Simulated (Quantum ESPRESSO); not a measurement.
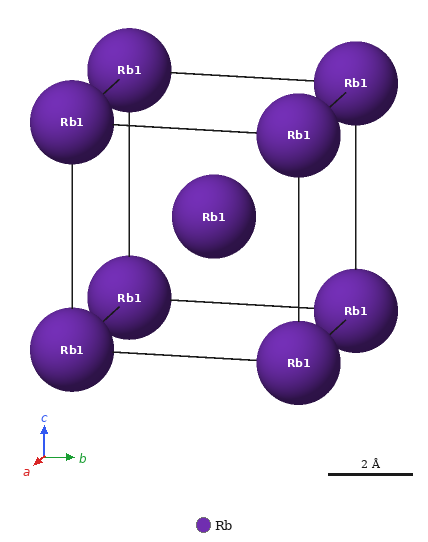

Figure 1. The structure as given in the input (spheres-only view of the cell 2 times as large as that of the calculation, set on its symmetry axes, seen slightly off an axis; atoms are numbered from 1 in the order of the input). An atom can appear more than once, as a periodic image.

## Run report: Rb, band-structure run

The run: band-structure run of Rb (Im-3m, 1 atom in the cell). Method and program: Kohn-Sham DFT of a periodic cell, PBE, spin-orbit coupling, PseudoDojo 0.4 FR PBE standard, no spin polarisation (Quantum ESPRESSO 7.5).

The structure derives from an entry of the Crystallography Open Database.

The program's output
```
This program is part of the open-source Quantum ESPRESSO suite
     for quantum simulation of materials; please cite
         "P. Giannozzi et al., J. Phys.:Condens. Matter 21 395502 (2009);
         "P. Giannozzi et al., J. Phys.:Condens. Matter 29 465901 (2017);
         "P. Giannozzi et al., J. Chem. Phys. 152 154105 (2020);
          URL
     in publications or presentations arising from this work. More details at

     Message from routine setup:
     using ibrav=0 with symmetry is DISCOURAGED, use correct ibrav instead

     G-vector sticks info
     --------------------
     sticks:   dense  smooth     PW     G-vecs:    dense   smooth      PW
     Sum        1151    1151    341                25003    25003    3997

     Using Slab Decomposition

     bravais-lattice index     =            0
     lattice parameter (alat)  =       9.1729  a.u.
     unit-cell volume          =     594.1464 (a.u.)^3
     number of atoms/cell      =            1
     number of atomic types    =            1
     number of electrons       =         9.00
     number of Kohn-Sham states=           20
     kinetic-energy cutoff     =      46.0000  Ry
     charge density cutoff     =     184.0000  Ry
     scf convergence threshold =      2.0E-10
     mixing beta               =       0.5000
     number of iterations used =            8  plain     mixing
     Exchange-correlation= PBE
                           (   1   4   3   4   0   0   0)
     Non magnetic calculation with spin-orbit

     celldm(1)=   9.172867  celldm(2)=   0.000000  celldm(3)=   0.000000
     celldm(4)=   0.000000  celldm(5)=   0.000000  celldm(6)=   0.000000

     crystal axes: (cart. coord. in units of alat)
               a(1) = (  -0.577350   0.577350   0.577350 )
               a(2) = (   0.577350  -0.577350   0.577350 )
               a(3) = (   0.577350   0.577350  -0.577350 )

     reciprocal axes: (cart. coord. in units 2 pi/alat)
               b(1) = ( -0.000000  0.866025  0.866025 )
               b(2) = (  0.866025 -0.000000  0.866025 )
               b(3) = (  0.866025  0.866025  0.000000 )

     PseudoPot. # 1 for Rb read from file:
     Rb.upf
     Pseudo is Norm-conserving + core correction, Zval =  9.0
     Generated using ONCVPSP code by D. R. Hamann
     Using radial grid of 2308 points, 10 beta functions with:
                l(1) =   0
                l(2) =   0
                l(3) =   1
                l(4) =   1
                l(5) =   1
                l(6) =   1
                l(7) =   2
                l(8) =   2
                l(9) =   2
               l(10) =   2

     atomic species   valence    mass     pseudopotential
     Rb                9.00    85.46780     Rb( 1.00)

     48 Sym. Ops., with inversion, found

   Cartesian axes

     site n.     atom                  positions (alat units)
         1        Rb     tau(   1) = (   0.0000000   0.0000000   0.0000000  )

     number of k points=    20  Fermi-Dirac smearing, width (Ry)=  0.0037
                       cart. coord. in units 2pi/alat
        k(    1) = (   0.0000000   0.0000000   0.0000000), wk =   0.0029155
        k(    2) = (   0.1237179   0.1237179   0.0000000), wk =   0.0349854
        k(    3) = (   0.2474358   0.2474358   0.0000000), wk =   0.0349854
        k(    4) = (   0.3711537   0.3711537   0.0000000), wk =   0.0349854
        k(    5) = (   0.2474358   0.1237179   0.1237179), wk =   0.0699708
        k(    6) = (   0.3711537   0.2474358   0.1237179), wk =   0.1399417
        k(    7) = (   0.4948717   0.3711537   0.1237179), wk =   0.0699708
        k(    8) = (   0.4948717   0.2474358   0.2474358), wk =   0.0699708
        k(    9) = (   0.2474358   0.2474358   0.2474358), wk =   0.0233236
        k(   10) = (   0.3711537   0.3711537   0.2474358), wk =   0.0699708
        k(   11) = (  -0.0000000  -0.0000000   0.2474358), wk =   0.0174927
        k(   12) = (   0.4948717   0.3711537   0.3711537), wk =   0.0233236
        k(   13) = (  -0.0000000  -0.1237179   0.3711537), wk =   0.0699708
        k(   14) = (  -0.0000000  -0.2474358   0.4948717), wk =   0.0699708
        k(   15) = (   0.1237179  -0.1237179   0.4948717), wk =   0.0699708
        k(   16) = (  -0.7423075  -0.2474358  -0.2474358), wk =   0.0699708
        k(   17) = (  -0.0000000  -0.0000000   0.4948717), wk =   0.0174927
        k(   18) = (  -0.0000000  -0.1237179   0.6185896), wk =   0.0699708
        k(   19) = (  -0.7423075  -0.1237179  -0.1237179), wk =   0.0233236
        k(   20) = (  -0.0000000  -0.0000000   0.7423075), wk =   0.0174927

     Dense  grid:    25003 G-vectors     FFT dimensions: (  40,  40,  40)

     Initial potential from superposition of free atoms

     starting charge       8.9752, renormalised to       9.0000
     Starting wfcs are   10 randomized atomic wfcs +   10 random wfcs

     Self-consistent Calculation

     iteration #  1     ecut=    46.00 Ry     beta= 0.50
     Davidson diagonalization with overlap
     ethr =  1.00E-02,  avg # of iterations =  8.6

     Threshold (ethr) on eigenvalues was too large:
     Diagonalizing with lowered threshold

     Davidson diagonalization with overlap
     ethr =  1.50E-05,  avg # of iterations =  9.9

     total energy              =     -54.15502128 Ry
     estimated scf accuracy    <       0.00134579 Ry

     iteration #  2     ecut=    46.00 Ry     beta= 0.50
     Davidson diagonalization with overlap
     ethr =  1.50E-05,  avg # of iterations =  1.9

     total energy              =     -54.15517992 Ry
     estimated scf accuracy    <       0.00017063 Ry

     iteration #  3     ecut=    46.00 Ry     beta= 0.50
     Davidson diagonalization with overlap
     ethr =  1.90E-06,  avg # of iterations =  4.4

     total energy              =     -54.15520264 Ry
     estimated scf accuracy    <       0.00002015 Ry

     iteration #  4     ecut=    46.00 Ry     beta= 0.50
     Davidson diagonalization with overlap
     ethr =  2.24E-07,  avg # of iterations =  1.6

     total energy              =     -54.15520376 Ry
     estimated scf accuracy    <       0.00000005 Ry

     iteration #  5     ecut=    46.00 Ry     beta= 0.50
     Davidson diagonalization with overlap
     ethr =  5.43E-10,  avg # of iterations =  3.9

     total energy              =     -54.15520382 Ry
     estimated scf accuracy    <          5.5E-09 Ry

     iteration #  6     ecut=    46.00 Ry     beta= 0.50
     Davidson diagonalization with overlap
     ethr =  6.14E-11,  avg # of iterations =  2.0

     total energy              =     -54.15520382 Ry
     estimated scf accuracy    <          3.8E-10 Ry

     iteration #  7     ecut=    46.00 Ry     beta= 0.50
     Davidson diagonalization with overlap
     ethr =  4.25E-12,  avg # of iterations =  2.0

     End of self-consistent calculation

          k = 0.0000 0.0000 0.0000 (  3103 PWs)   bands (ev):

   -26.7575 -26.7575 -11.4030 -11.4030 -10.5185 -10.5185 -10.5185 -10.5185
     0.1054   0.1054   5.8249   5.8249   5.8249   5.8249   5.8412   5.8412
     6.7851   6.7851   6.7851   6.7851

          k = 0.1237 0.1237 0.0000 (  3126 PWs)   bands (ev):

   -26.7566 -26.7566 -11.4110 -11.4110 -10.5348 -10.5348 -10.5218 -10.5218
     0.3514   0.3514   5.3957   5.3957   5.5247   5.5247   6.0601   6.0601
     6.5145   6.5145   6.7114   6.7114

          k = 0.2474 0.2474 0.0000 (  3124 PWs)   bands (ev):

   -26.7545 -26.7545 -11.4293 -11.4293 -10.5702 -10.5702 -10.5289 -10.5289
     1.0410   1.0410   4.3272   4.3272   5.0404   5.0404   6.6408   6.6408
     6.7196   6.7196   6.7416   6.7416

          k = 0.3712 0.3712 0.0000 (  3130 PWs)   bands (ev):

   -26.7529 -26.7529 -11.4442 -11.4442 -10.5976 -10.5976 -10.5345 -10.5345
     2.0099   2.0099   3.2682   3.2682   4.7499   4.7499   6.5086   6.5086
     7.0775   7.0775   7.7526   7.7533

          k = 0.2474 0.1237 0.1237 (  3136 PWs)   bands (ev):

   -26.7551 -26.7551 -11.4241 -11.4241 -10.5590 -10.5590 -10.5286 -10.5286
     0.8211   0.8211   4.7558   4.7558   5.0182   5.0182   6.3610   6.3610
     6.4436   6.4436   7.0504   7.0504

          k = 0.3712 0.2474 0.1237 (  3126 PWs)   bands (ev):

   -26.7532 -26.7532 -11.4405 -11.4405 -10.5874 -10.5874 -10.5381 -10.5381
     1.6710   1.6710   3.8323   3.8323   4.5899   4.5899   6.3859   6.3859
     6.8714   6.8714   7.3306   7.3306

          k = 0.4949 0.3712 0.1237 (  3122 PWs)   bands (ev):

   -26.7524 -26.7524 -11.4478 -11.4478 -10.5998 -10.5998 -10.5423 -10.5423
     2.5490   2.5490   2.9741   2.9741   4.4414   4.4414   6.1643   6.1643
     7.3337   7.3337   7.3743   7.3743

          k = 0.4949 0.2474 0.2474 (  3125 PWs)   bands (ev):

   -26.7522 -26.7522 -11.4489 -11.4489 -10.5965 -10.5965 -10.5506 -10.5506
     2.6063   2.6063   3.4756   3.4756   3.8113   3.8113   6.2379   6.2379
     6.7644   6.7644   7.2915   7.2915

          k = 0.2474 0.2474 0.2474 (  3118 PWs)   bands (ev):

   -26.7537 -26.7537 -11.4366 -11.4366 -10.5801 -10.5801 -10.5370 -10.5370
     1.4774   1.4774   4.2707   4.2707   4.2887   4.2887   6.4866   6.4866
     7.0598   7.0598   7.0802   7.0802

          k = 0.3712 0.3712 0.2474 (  3109 PWs)   bands (ev):

   -26.7526 -26.7526 -11.4462 -11.4462 -10.5915 -10.5915 -10.5494 -10.5494
     2.4349   2.4349   3.4619   3.4619   4.0516   4.0516   5.8116   5.8116
     7.2800   7.2800   7.4269   7.4270

          k =-0.0000-0.0000 0.2474 (  3127 PWs)   bands (ev):

   -26.7557 -26.7557 -11.4183 -11.4183 -10.5416 -10.5416 -10.5331 -10.5331
     0.5911   0.5911   5.4339   5.4339   5.4515   5.4515   5.5239   5.5239
     6.1354   6.1354   7.2220   7.2220

          k = 0.4949 0.3712 0.3712 (  3118 PWs)   bands (ev):

   -26.7524 -26.7524 -11.4484 -11.4484 -10.5865 -10.5865 -10.5619 -10.5619
     3.2774   3.2774   3.3288   3.3288   3.4727   3.4727   5.2056   5.2056
     7.4361   7.4361   7.4461   7.4462

          k =-0.0000-0.1237 0.3712 (  3132 PWs)   bands (ev):

   -26.7537 -26.7537 -11.4349 -11.4349 -10.5723 -10.5723 -10.5420 -10.5420
     1.2635   1.2635   4.3783   4.3783   5.1147   5.1147   5.6135   5.6135
     6.7193   6.7193   7.1808   7.1808

          k =-0.0000-0.2474 0.4949 (  3137 PWs)   bands (ev):

   -26.7521 -26.7521 -11.4486 -11.4486 -10.5979 -10.5979 -10.5471 -10.5471
     2.2216   2.2216   3.3562   3.3562   4.8756   4.8756   5.5101   5.5101
     6.9768   6.9768   7.7163   7.7164

          k = 0.1237-0.1237 0.4949 (  3137 PWs)   bands (ev):

   -26.7520 -26.7520 -11.4486 -11.4486 -10.5920 -10.5920 -10.5549 -10.5549
     2.0653   2.0653   3.8337   3.8337   4.5479   4.5479   5.7772   5.7772
     6.4509   6.4509   7.3609   7.3609

          k =-0.7423-0.2474-0.2474 (  3140 PWs)   bands (ev):

   -26.7512 -26.7512 -11.4547 -11.4547 -10.6015 -10.6015 -10.5596 -10.5596
     3.0049   3.0049   3.0903   3.0903   4.1530   4.1530   5.8418   5.8418
     6.6388   6.6388   7.3020   7.3020

          k =-0.0000-0.0000 0.4949 (  3144 PWs)   bands (ev):

   -26.7519 -26.7519 -11.4480 -11.4480 -10.5801 -10.5801 -10.5672 -10.5672
     1.8771   1.8771   4.1630   4.1630   5.1685   5.1685   5.2104   5.2104
     6.1453   6.1453   6.9797   6.9797

          k =-0.0000-0.1237 0.6186 (  3129 PWs)   bands (ev):

   -26.7505 -26.7505 -11.4588 -11.4588 -10.5981 -10.5981 -10.5748 -10.5748
     2.7252   2.7252   3.5403   3.5403   4.8572   4.8572   5.1626   5.1626
     6.0740   6.0740   7.7294   7.7295

          k =-0.7423-0.1237-0.1237 (  3147 PWs)   bands (ev):

   -26.7498 -26.7498 -11.4634 -11.4634 -10.6018 -10.6018 -10.5824 -10.5824
     3.2895   3.2895   3.3118   3.3118   4.3524   4.3524   5.7566   5.7566
     5.8174   5.8174   7.4805   7.4806

          k =-0.0000-0.0000 0.7423 (  3148 PWs)   bands (ev):

   -26.7491 -26.7491 -11.4674 -11.4674 -10.5984 -10.5984 -10.5959 -10.5959
     3.1969   3.1969   3.4462   3.4462   5.2445   5.2445   5.3640   5.3640
     5.4262   5.4262   7.6574   7.6574

     the Fermi energy is     2.1136 ev

!    total energy              =     -54.15520382 Ry
     estimated scf accuracy    <          1.5E-11 Ry
     smearing contrib. (-TS)   =      -0.00057914 Ry
     internal energy E=F+TS    =     -54.15462468 Ry

     The total energy is F=E-TS. E is the sum of the following terms:
     one-electron contribution =     -26.30486379 Ry
     hartree contribution      =      14.01868347 Ry
     xc contribution           =     -14.03798005 Ry
     ewald contribution        =     -27.83046430 Ry

     convergence has been achieved in   7 iterations

     Forces acting on atoms (cartesian axes, Ry/au):

     atom    1 type  1   force =     0.00000000    0.00000000    0.00000000

     Total force =     0.000000     Total SCF correction =     0.000000

     Computing stress (Cartesian axis) and pressure

          total   stress  (Ry/bohr**3)                   (kbar)     P=        0.92
   0.00000627  -0.00000000  -0.00000000            0.92       -0.00       -0.00
  -0.00000000   0.00000627  -0.00000000           -0.00        0.92       -0.00
  -0.00000000  -0.00000000   0.00000627           -0.00       -0.00        0.92

=------------------------------------------------------------------------------=
   JOB DONE.
=------------------------------------------------------------------------------=
```

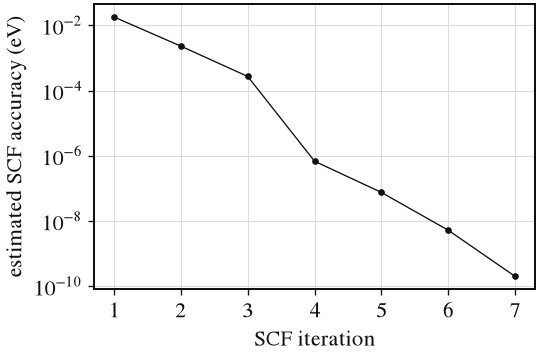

Figure 2. Convergence of the self-consistent field: estimated SCF accuracy against the iteration. The field takes 7 iterations in all.

This output came from the following input.

Input
```
&CONTROL
  calculation = 'scf'
  prefix = 'pwscf'
  outdir = './tmp'
  pseudo_dir = './pseudo'
  tprnfor = .true.
  tstress = .true.
  disk_io = 'low'
/
&SYSTEM
  ibrav = 0
  nat = 1
  ntyp = 1
  ecutwfc = 46
  nbnd = 20
  occupations = 'smearing'
  smearing = 'fd'
  degauss = 0.00367493
  noncolin = .true.
  lspinorb = .true.
/
&ELECTRONS
  conv_thr = 2d-10
  electron_maxstep = 120
  mixing_beta = 0.5
/
ATOMIC_SPECIES
Rb    85.4678 Rb.upf
CELL_PARAMETERS angstrom
  -2.8025000000    2.8025000000    2.8025000000
   2.8025000000   -2.8025000000    2.8025000000
   2.8025000000    2.8025000000   -2.8025000000
ATOMIC_POSITIONS crystal
Rb     0.0000000000    0.0000000000    0.0000000000
K_POINTS automatic
7 7 7 0 0 0
```

File bands.in
```
&CONTROL
  calculation = 'bands'
  prefix = 'pwscf'
  outdir = './tmp'
  pseudo_dir = './pseudo'
  disk_io = 'low'
  verbosity = 'high'
/
&SYSTEM
  ibrav = 0
  nat = 1
  ntyp = 1
  ecutwfc = 46
  nbnd = 20
  occupations = 'smearing'
  smearing = 'fd'
  degauss = 0.00367493
  noncolin = .true.
  lspinorb = .true.
/
&ELECTRONS
  conv_thr = 1d-08
  electron_maxstep = 120
  mixing_beta = 0.5
  diago_full_acc = .true.
  startingwfc = 'random'
/
ATOMIC_SPECIES
Rb    85.4678 Rb.upf
CELL_PARAMETERS angstrom
  -2.8025000000    2.8025000000    2.8025000000
   2.8025000000   -2.8025000000    2.8025000000
   2.8025000000    2.8025000000   -2.8025000000
ATOMIC_POSITIONS crystal
Rb     0.0000000000    0.0000000000    0.0000000000
K_POINTS crystal
60
 0.0000000000  0.0000000000  0.0000000000 1
 0.0416666667 -0.0416666667  0.0416666667 1
 0.0833333333 -0.0833333333  0.0833333333 1
 0.1250000000 -0.1250000000  0.1250000000 1
 0.1666666667 -0.1666666667  0.1666666667 1
 0.2083333333 -0.2083333333  0.2083333333 1
 0.2500000000 -0.2500000000  0.2500000000 1
 0.2916666667 -0.2916666667  0.2916666667 1
 0.3333333333 -0.3333333333  0.3333333333 1
 0.3750000000 -0.3750000000  0.3750000000 1
 0.4166666667 -0.4166666667  0.4166666667 1
 0.4583333333 -0.4583333333  0.4583333333 1
 0.5000000000 -0.5000000000  0.5000000000 1
 0.4375000000 -0.4375000000  0.5000000000 1
 0.3750000000 -0.3750000000  0.5000000000 1
 0.3125000000 -0.3125000000  0.5000000000 1
 0.2500000000 -0.2500000000  0.5000000000 1
 0.1875000000 -0.1875000000  0.5000000000 1
 0.1250000000 -0.1250000000  0.5000000000 1
 0.0625000000 -0.0625000000  0.5000000000 1
 0.0000000000  0.0000000000  0.5000000000 1
 0.0000000000  0.0000000000  0.4444444444 1
 0.0000000000  0.0000000000  0.3888888889 1
 0.0000000000  0.0000000000  0.3333333333 1
 0.0000000000  0.0000000000  0.2777777778 1
 0.0000000000  0.0000000000  0.2222222222 1
 0.0000000000  0.0000000000  0.1666666667 1
 0.0000000000  0.0000000000  0.1111111111 1
 0.0000000000  0.0000000000  0.0555555556 1
 0.0000000000  0.0000000000  0.0000000000 1
 0.0227272727  0.0227272727  0.0227272727 1
 0.0454545455  0.0454545455  0.0454545455 1
 0.0681818182  0.0681818182  0.0681818182 1
 0.0909090909  0.0909090909  0.0909090909 1
 0.1136363636  0.1136363636  0.1136363636 1
 0.1363636364  0.1363636364  0.1363636364 1
 0.1590909091  0.1590909091  0.1590909091 1
 0.1818181818  0.1818181818  0.1818181818 1
 0.2045454545  0.2045454545  0.2045454545 1
 0.2272727273  0.2272727273  0.2272727273 1
 0.2500000000  0.2500000000  0.2500000000 1
 0.2708333333  0.1875000000  0.2708333333 1
 0.2916666667  0.1250000000  0.2916666667 1
 0.3125000000  0.0625000000  0.3125000000 1
 0.3333333333  0.0000000000  0.3333333333 1
 0.3541666667 -0.0625000000  0.3541666667 1
 0.3750000000 -0.1250000000  0.3750000000 1
 0.3958333333 -0.1875000000  0.3958333333 1
 0.4166666667 -0.2500000000  0.4166666667 1
 0.4375000000 -0.3125000000  0.4375000000 1
 0.4583333333 -0.3750000000  0.4583333333 1
 0.4791666667 -0.4375000000  0.4791666667 1
 0.5000000000 -0.5000000000  0.5000000000 1
 0.2500000000  0.2500000000  0.2500000000 1
 0.2083333333  0.2083333333  0.2916666667 1
 0.1666666667  0.1666666667  0.3333333333 1
 0.1250000000  0.1250000000  0.3750000000 1
 0.0833333333  0.0833333333  0.4166666667 1
 0.0416666667  0.0416666667  0.4583333333 1
 0.0000000000  0.0000000000  0.5000000000 1
```

Command:
```bash
OMP_NUM_THREADS=1 pw.x -in pw.in > pw.out
OMP_NUM_THREADS=1 pw.x -in bands.in > bands.out
```

Summary

```csv
quantity,value
outcome,converged
space group (tolerance 0.01 Å),Im-3m (229)
electrons treated,9
free energy,−736.8191 eV
Fermi energy,2.114 eV
gap on the k-point mesh,none (metallic)
pressure,0.09 GPa
largest force (length of the vector),under 0.001 eV/Å
hardware,"1 thread of Arm Neoverse V1, 24 GiB of memory available, shared host"
wall time,2.5 min
peak memory,0.16 GiB
```

Notes

Further notes kept with the run: eigenvalues not converged.
